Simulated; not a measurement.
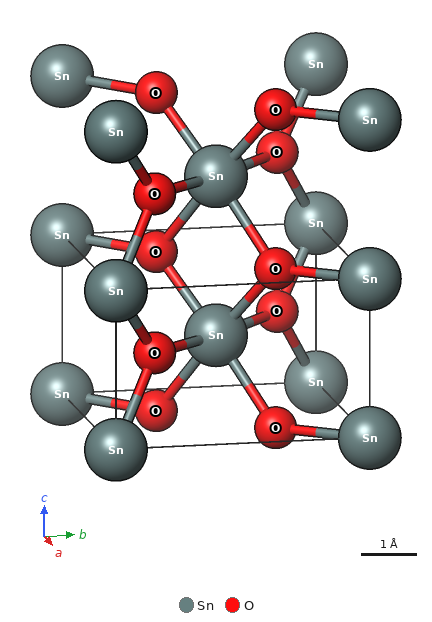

The input geometry (ball-and-stick view of the cell of the calculation, repeated 1 × 1 × 2, seen slightly off an axis). An atom can appear more than once, as a periodic image.

**SnO2: single-point calculation**

- system: SnO2 (6 atoms in the cell)
- method: DFT LDA, scalar-relativistic, plane waves, PAW, PAW set soft_1, no spin polarisation

The structure derives from a Materials Project entry. Figures and captions count atoms from 1; the log counts them from 0 in places.

## The input
```yaml
crystal:
  lattice:
    - [4.7201335122, 0.0, 0.0]
    - [0.0, 4.7206343096, 0.0]
    - [0.0, 0.0, 2.9656050994]
  atoms:
    - { symbol: Sn, position: [0.5, 0.5, 0.5036858593] }
    - { symbol: Sn, position: [0.0, 0.0, -0.0036858593] }
    - { symbol: O, position: [0.305992035, 0.3061675039, -0.023519652] }
    - { symbol: O, position: [0.805992035, 0.1938324961, 0.523519652] }
    - { symbol: O, position: [0.194007965, 0.8061675039, 0.523519652] }
    - { symbol: O, position: [0.694007965, 0.6938324961, -0.023519652] }
basis:
  ecutwfc: 520.0
kpoints:
  mp_grid: { grid: [6, 6, 8] }
hamiltonian:
  xc: lda
  pseudopotentials: { kind: paw, paw: { folder: soft_1 } }
scf:
  occupations: { method: gaussian, width: 0.05 }
output:
  forces: true
  stress: true
  eigenvalues: true
  write_density: true
  write_potential: true
  elf: true
  volumetric_format: npy
```

Launched with:
```bash
dft run input.yaml --threads 2 --pin off --max-ram 4096MiB --backend cpu --events-out ev --progress --plain --runs-dir out
```

## What the program printed
```
Warning: [file] the record states the generating functional pbe (its physics header spells it `PBE`), which answers neither for hamiltonian.xc's functional nor for the lda family's — results may be inconsistent (PPs are generated against a specific XC)
Warning: [file] the record states the generating functional pbe (its physics header spells it `PBE`), which answers neither for hamiltonian.xc's functional nor for the lda family's — results may be inconsistent (PPs are generated against a specific XC)
Engine: dft, x86_64-unknown-linux-gnu
Pseudopotentials: kind: paw
Pseudopotential: Sn, paw, valence charge 14, recommended cutoff 420 eV (normal), [file]
Pseudopotential: O, paw, valence charge 6, recommended cutoff 420 eV (normal), [file]
Functional definition: SPW92
  exchange = slater_x
  correlation = pw_c
Crystal: 6 atoms, lattice volume = 66.080 Å³
Basis set: ecut = 520 eV, 1819 PW (Γ)
Bands: 32, of which v1, the nominal top of the filled ones, is band 26 counted from 1 (25 counted from 0)
Symmetry: 4 space group operations
Space group: P21212 (ITA 18), of the structure as read, at distance tolerance 4.0e-5 Å
k-points: 80 of 288 (time reversal used)
Non-local potential: Sn, projectors of the file, l = 0: 2, l = 1: 2, l = 2: 2, l = 3: 1
Non-local potential: O, projectors of the file, l = 0: 2, l = 1: 2, l = 2: 1
PAW form: soft (Blöchl's): semilocal exchange-correlation on the pseudo side does not see the compensation charge
PAW frozen core: Sn, regenerated for the run's functional, and the local potential with it (the file was generated under x = pbe(κ = 0.804, μ = 0.2195149727645171), c = pbe(β = 0.06672455060314922))
PAW frozen core: O, regenerated for the run's functional, and the local potential with it (the file was generated under x = pbe(κ = 0.804, μ = 0.2195149727645171), c = pbe(β = 0.06672455060314922))
PAW one-centre angular grid: Sn, 590 points (default); XC on 64 Gauss nodes
PAW one-centre angular grid: O, 110 points (default); XC on 64 Gauss nodes
Initial density: superposition of atomic densities (chi_scale 0.1, normalization cell, long waves kept (reshape's long-wave potential 0.00 eV rms))
Initial wavefunctions: pseudopotential atomic-orbital guess
Functional: x = slater, c = lda
SCF iter   1: F=—  HF=-13980.707525 eV  |F-HF|=—  |Δ(HF+E_count)|=         —  Δρ=8.15e-2  dr2=3.50e0  ethr=3.10e-3  ⟨swp⟩=6.2  Hψ=11845  notcnv=0
preconditioner: auto → Resta (q_TF=auto, 2.621 Å⁻¹)  ε∞=3.5  [insulator: Δε(μ)=2.732 eV  Ē_g=20.913 eV  σ=0.050 eV  W_gap=1.00  n_scr=18 (ndim 8)  ℏωp=32.9 eV  f_vac=0.000  D(μ)=0.00/eV (n_scr^D=0)  ε∞_Penn≈3.5]
SCF iter   2: F=—  HF=-13979.847151 eV  |F-HF|=—  |Δ(HF+E_count)|=   8.60e-1  Δρ=3.60e-2  dr2=4.81e-1  ethr=3.10e-3  ⟨swp⟩=2.7  Hψ=5369  notcnv=0  defer=148
SCF iter   3: F=—  HF=-13979.725921 eV  |F-HF|=—  |Δ(HF+E_count)|=   1.21e-1  Δρ=1.22e-2  dr2=7.82e-2  ethr=9.26e-4  ⟨swp⟩=3.0  Hψ=4436  notcnv=0  defer=148
SCF iter   4: F=—  HF=-13979.704940 eV  |F-HF|=—  |Δ(HF+E_count)|=   2.10e-2  Δρ=1.97e-3  dr2=2.15e-3  ethr=1.50e-4  ⟨swp⟩=2.2  Hψ=3498  notcnv=0  defer=148
SCF iter   5: F=—  HF=-13979.705026 eV  |F-HF|=—  |Δ(HF+E_count)|=   8.61e-5  Δρ=6.59e-4  dr2=2.18e-4  ethr=4.13e-6  ⟨swp⟩=2.7  Hψ=4463  notcnv=0  defer=148
SCF iter   6: F=—  HF=-13979.705049 eV  |F-HF|=—  |Δ(HF+E_count)|=   2.32e-5  Δρ=9.80e-5  dr2=4.65e-6  ethr=4.20e-7  ⟨swp⟩=2.4  Hψ=3761  notcnv=0  defer=148
SCF iter   7: F=—  HF=-13979.705051 eV  |F-HF|=—  |Δ(HF+E_count)|=   2.22e-6  Δρ=1.46e-5  dr2=1.62e-7  ethr=8.94e-9  ⟨swp⟩=2.0  Hψ=3511  notcnv=0  defer=148
SCF iter   8: F=-13979.705051 eV  HF=-13979.705051 eV  |F-HF|=1.35e-9  |Δ(HF+E_count)|=   9.51e-9  Δρ=3.09e-6  dr2=6.68e-9  ethr=1.92e-10  ⟨swp⟩=15.6  Hψ=20200  notcnv=0
SCF 1 converged in 8 iterations: F = -13979.705051 eV  dr2 = 6.68e-9
  greatest PAW one-centre occupation: 0.999 electrons in one spin orbital (limit 2), on the Sn atom at site 1 (counted from 0), in its partial waves of l = 2
```

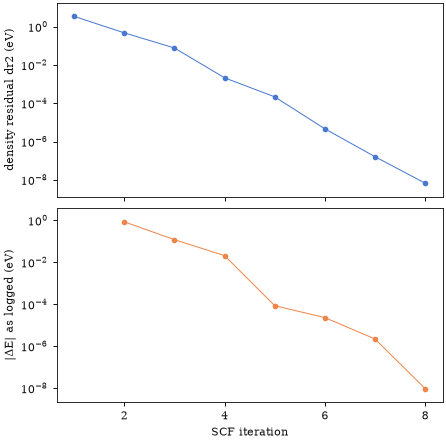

Convergence of the self-consistent field: density residual dr2 and size of the energy change against the SCF iteration. The residual falls at every step.

```
SCF converged after 8 iterations
Free energy (F): -13979.705051 eV
Harris-Foulkes:  -13979.705051 eV  (|F-HF|=1.35e-9)
Internal energy: -13979.705051 eV  (E = F + TS)
E sigma→0 (E₀):  -13979.705051 eV
Fermi energy:    11.548002 eV
--- Per-component energies (eV) ---
  E_band       = -70.075679
  E_kinetic    = 1030.105152
  E_local      = -3089.277343  (includes V_loc(G=0)·N_el)
  E_nonlocal   = 522.743002
  E_hartree    = 1419.806631
  E_xc         = -533.443471
  E_vxc        = -527.579725  (∫ρ·V_xc dr)
  E_paw        = -9071.235335  (= ΣΔE_a)
  E_vpaw       = -845.681341  (= ΣTr[D̂ρ^β])
  E_aug_tail   = 0.001063  (compensation charges beyond the density's cutoff)
  E_ewald      = -4259.642217
  E_core_change = 1.237468  (= ΣΔE_core)
  E_smearing   = -0.000000  (= −TS)
  E_closure    = -0.000000  (closes the sum)
  Σ components = -13979.705051   (vs F -13979.705051, Δ=0.00e0)
--- Forces (eV/Å), atoms counted from 1 ---
  atom   1  Sn     0.00000000     0.00000000    -2.51542682
  atom   2  Sn     0.00000000     0.00000000     2.51542682
  atom   3  O     -0.76772029    -0.76702273     1.71883105
  atom   4  O     -0.76772029     0.76702273    -1.71883105
  atom   5  O      0.76772029    -0.76702273    -1.71883105
  atom   6  O      0.76772029     0.76702273     1.71883105
  max |Σ_I F_I| component: 1.11e-16 eV/Å
--- Stress (GPa, compression-positive) ---
       16.013797       0.000000       0.000000
        0.000000      16.006278       0.000000
        0.000000       0.000000      42.937047
  P = ⅓ Tr σ = 24.9857 GPa (249.857 kbar)
--- Band table (eV; the first three rows and the last of 80) ---
  k-point 0: bands = ["-10.8817", "-10.1962", "-9.4900", "-9.4899", "-9.4520", "-9.1985", "-9.1737", "-9.0725", "-9.0725", "-9.0693", "-8.8081", "-6.7889", "-6.7887", "-4.6283", "1.8412", "5.6521", "5.6549", "6.6179", "6.8437", "8.3528", "8.3934", "9.3801", "9.3803", "9.4736", "9.4738", "10.4166", "12.6794", "17.5204", "17.5219", "17.6853", "20.6800", "22.3984"]
  k-point 1: bands = ["-10.7649", "-10.0079", "-9.7610", "-9.7609", "-9.4045", "-9.1881", "-9.1872", "-9.1111", "-9.1111", "-9.0679", "-8.7538", "-6.3844", "-6.3842", "-4.7378", "1.8122", "5.8491", "5.8518", "6.3620", "6.9597", "7.4103", "8.2441", "8.6553", "8.6555", "9.5551", "9.5552", "10.2759", "13.5814", "17.9901", "18.2400", "18.2415", "20.3205", "22.3337"]
  k-point 2: bands = ["-10.4615", "-10.2520", "-10.2519", "-9.5661", "-9.2852", "-9.2166", "-9.1898", "-9.1897", "-9.1580", "-9.0666", "-8.5372", "-5.5557", "-5.5556", "-5.1100", "1.7827", "5.6615", "6.0217", "6.3197", "6.3213", "7.2972", "7.4046", "7.4057", "7.7379", "9.4900", "9.4903", "9.8740", "15.1643", "18.2384", "19.7436", "19.7446", "19.8049", "22.1214"]
  k-point 79: bands = ["-10.7774", "-10.7774", "-9.7671", "-9.7671", "-9.2978", "-9.2978", "-9.0827", "-9.0827", "-9.0056", "-9.0056", "-6.6724", "-6.6724", "-4.5665", "-4.5665", "1.9757", "1.9757", "4.8622", "4.8622", "7.6561", "7.6561", "7.7213", "7.7213", "9.3058", "9.3058", "9.3531", "9.3531", "15.7989", "15.7989", "19.3490", "19.3490", "22.1340", "22.1340"]
```

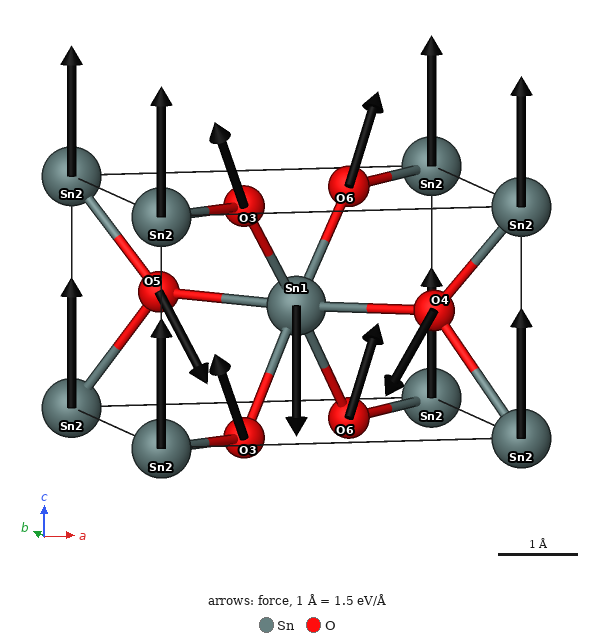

Forces on the atoms as black arrows (ball-and-stick view of the cell of the calculation, seen slightly off an axis; atoms are numbered from 1 in the order of the input). The largest act on Sn1, Sn2 (2.52 eV/Å); all 4 O atoms (2.03 eV/Å). The geometry is not a stationary point of this energy.

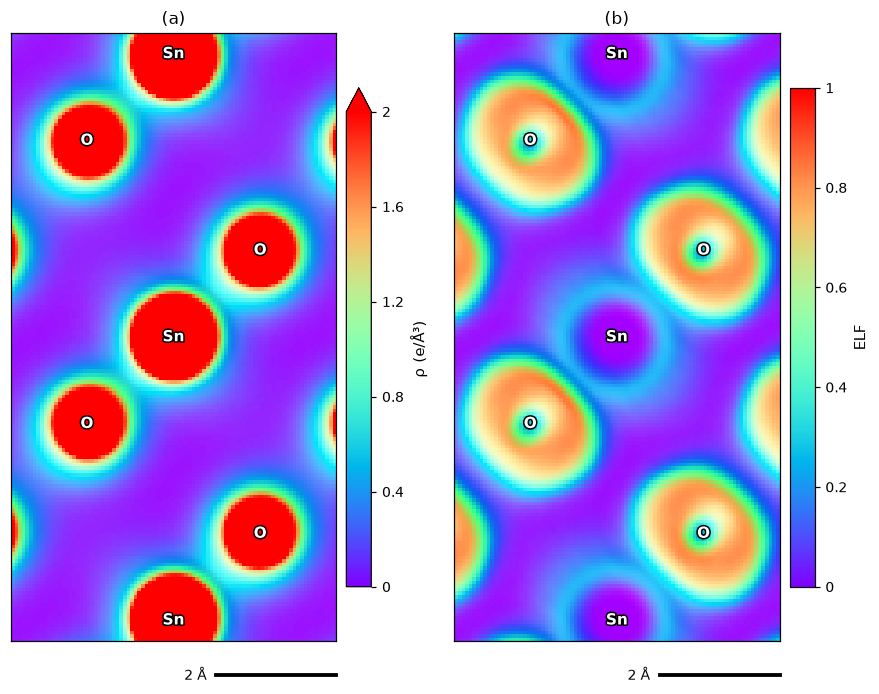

(a) valence pseudo-density; (b) ELF on the (001) plane of the conventional cell. Sn–O (2.04 Å): the density is about 0.65 e/Å³ at the midpoint; the ELF is about 0.25 at the midpoint. Away from the nuclei the density in this plane falls to 0.03 e/Å³ at its lowest. Core electrons are frozen (PAW), so the fields are smoothed inside the atomic spheres.

## Results in brief

```tsv
quantity	value
outcome	converged
space group (tolerance 0.01 Å)	P-42₁m (113)
electrons treated	52
free energy	−13979.7051 eV
Fermi energy	11.548 eV
gap on the k-point mesh	2.26 eV
pressure	24.99 GPa
largest force (length of the vector)	2.515 eV/Å
hardware	2 threads of Intel Xeon @ 2.90GHz (Ice Lake), 192 GiB of memory available, shared host
wall time	12 s (CPU time 24 s)
peak memory	0.48 GiB
```

## Remarks

Warnings of the run: the PAW datasets were made with another functional.
